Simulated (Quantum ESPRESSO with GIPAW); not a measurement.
# Polymorphs of TlF and their 19F parameters

All values are calculated: GIPAW with PBEsol, plane-wave PAW files from pslibrary 1.0.0 recipes, without spin-orbit coupling and without the macroscopic shape term, which differs by a few ppm between crystals (Quantum ESPRESSO with GIPAW, a patched development version). 

Some cells are computed entries of the Materials Project and may be hypothetical forms.

2 structures of TlF from crystal databases, some of which may be hypothetical or stable only far from ambient conditions:

| form | space group | atoms in the primitive cell | its edges (Å) | geometry | F sites |
| --- | --- | --- | --- | --- | --- |
| A | Pbcm | 8 | 6.10, 5.49, 5.18 | atoms relaxed | bound to Tl5 (4 atoms) |
| B | Fm-3m | 2 | 3.92, 3.92, 3.92 | atoms relaxed | bound to Tl6 (1 atom) |

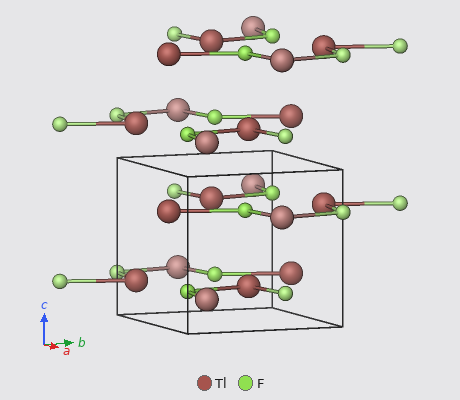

Form A (thallium brown, fluorine green). 1×1×2 cells are drawn. Some periodic images of atoms are drawn too.

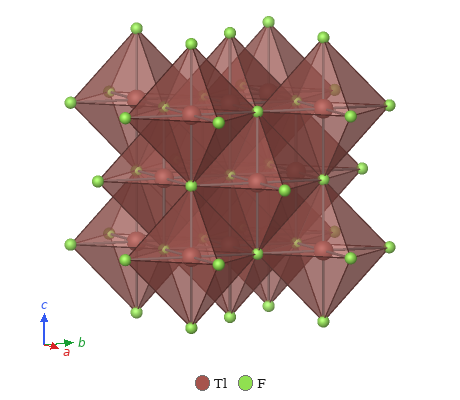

Form B (thallium brown, fluorine green). Some periodic images of atoms are drawn too.

One of them gives these 19F lines:

| σ_iso (ppm) | relative area | span (ppm) |
| --- | --- | --- |
| 127.4 | 1 | 45.9 |

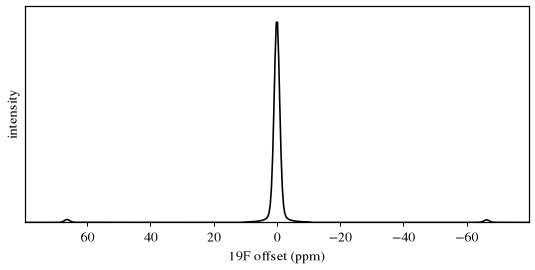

Simulated spectrum: 19F MAS at 25 kHz, 9.4 T (376.7 MHz), lines broadened by 2 ppm; the axis counts ppm from the isotropic position of the most shielded site, as −Δσ; rigid lattice, with dipolar and J couplings left out. Lines over 1.5 % of the strongest (ppm: area): 0.0: 1.00.

**Question.** Which form is it?

Form A (Pbcm). The calculated lines of all forms:

| form | σ_iso (ppm) | relative area | span (ppm) |
| --- | --- | --- | --- |
| A | 127.4 | 1 | 45.9 |
| B | 161.3 | 1 | 0.0 |

What tells it apart: from B, the span (46 against 0 ppm).

Measured cost of this study's runs, whether or not they are used above (PBEsol, TlF, cutoff 55 Ry), on shared hosts:

| program | run | atoms | k-mesh | hardware | wall time |
| --- | --- | --- | --- | --- | --- |
| Quantum ESPRESSO's pw.x | SCF | 2 | 9×9×9 | 4 MPI ranks of AMD EPYC 9B45 (Zen 5) | 5.1 s |
| Quantum ESPRESSO's gipaw.x | NMR shieldings | 2 | 9×9×9 | 4 MPI ranks of AMD EPYC 9B45 (Zen 5) | 37 s |
| Quantum ESPRESSO's pw.x | SCF | 8 | 5×5×6 | 4 MPI ranks of Arm Neoverse V1 | 80 s |
| Quantum ESPRESSO's gipaw.x | NMR shieldings | 8 | 5×5×6 | 4 MPI ranks of Arm Neoverse V1 | 21 min |

Each time is that of one step. Some steps read the files of earlier runs, which need not all be listed here.

[Hosts, paths, dates, database ids (printed as entryN), source tags and the programs' standing remarks are cut or masked in the printed files.]

[This study's Quantum ESPRESSO runs used a patched development version (8.0dev).]
